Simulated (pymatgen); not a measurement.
# NiS₂: X-ray and neutron lines compared

NiS₂ (space group Pnnm, No. 58); a = 4.612 Å, b = 5.703 Å and c = 3.564 Å (computed by DFT). The two patterns below are simulations from the same structure, for Cu Kα radiation (1.5418 Å) and neutrons of 2.52 Å (without magnetic scattering). The axis Q = 4π sin θ/λ doesn’t depend on the wavelength, so lines of the same planes stand at the same place.

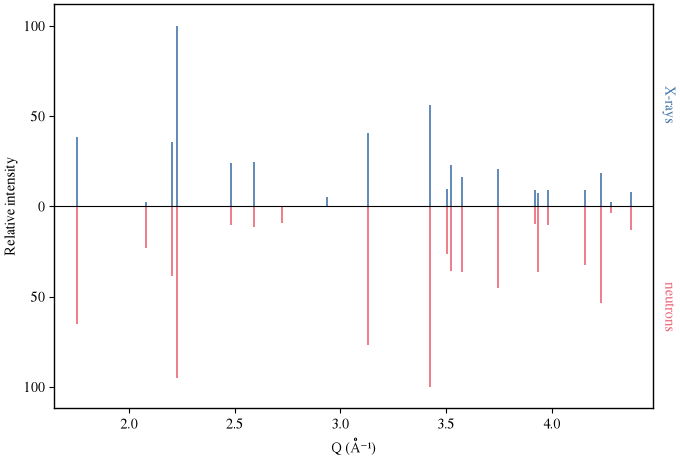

In the range that both cover, (101) (d = 2.820 Å) is the strongest line with X-rays and (211) (d = 1.833 Å) with neutrons. (211) goes from 56 % with X-rays to 100 % with neutrons. X-rays scatter from electrons, so Ni with 28 of them outweighs S with 16, and the atoms' scattering falls off towards high Q. Neutrons scatter from nuclei, without such a fall-off, and with scattering lengths that have nothing to do with the number of electrons: 10.3 fm for Ni and 2.8 fm for S. The X-ray pattern was computed with the atoms at rest, the neutron pattern with a B factor of 0.5 Å². Both patterns are scaled to their strongest line in the range shown, and some weak lines are left out. Whether NiS₂ takes this structure at room conditions isn't tested here.

Run times and hardware (pymatgen, NiS2), all on 1 thread of Arm Neoverse V1, shared host:

| run | wall time |
| --- | --- |
| X-ray powder pattern | 1.4 s |
| neutron powder pattern | 1.4 s |
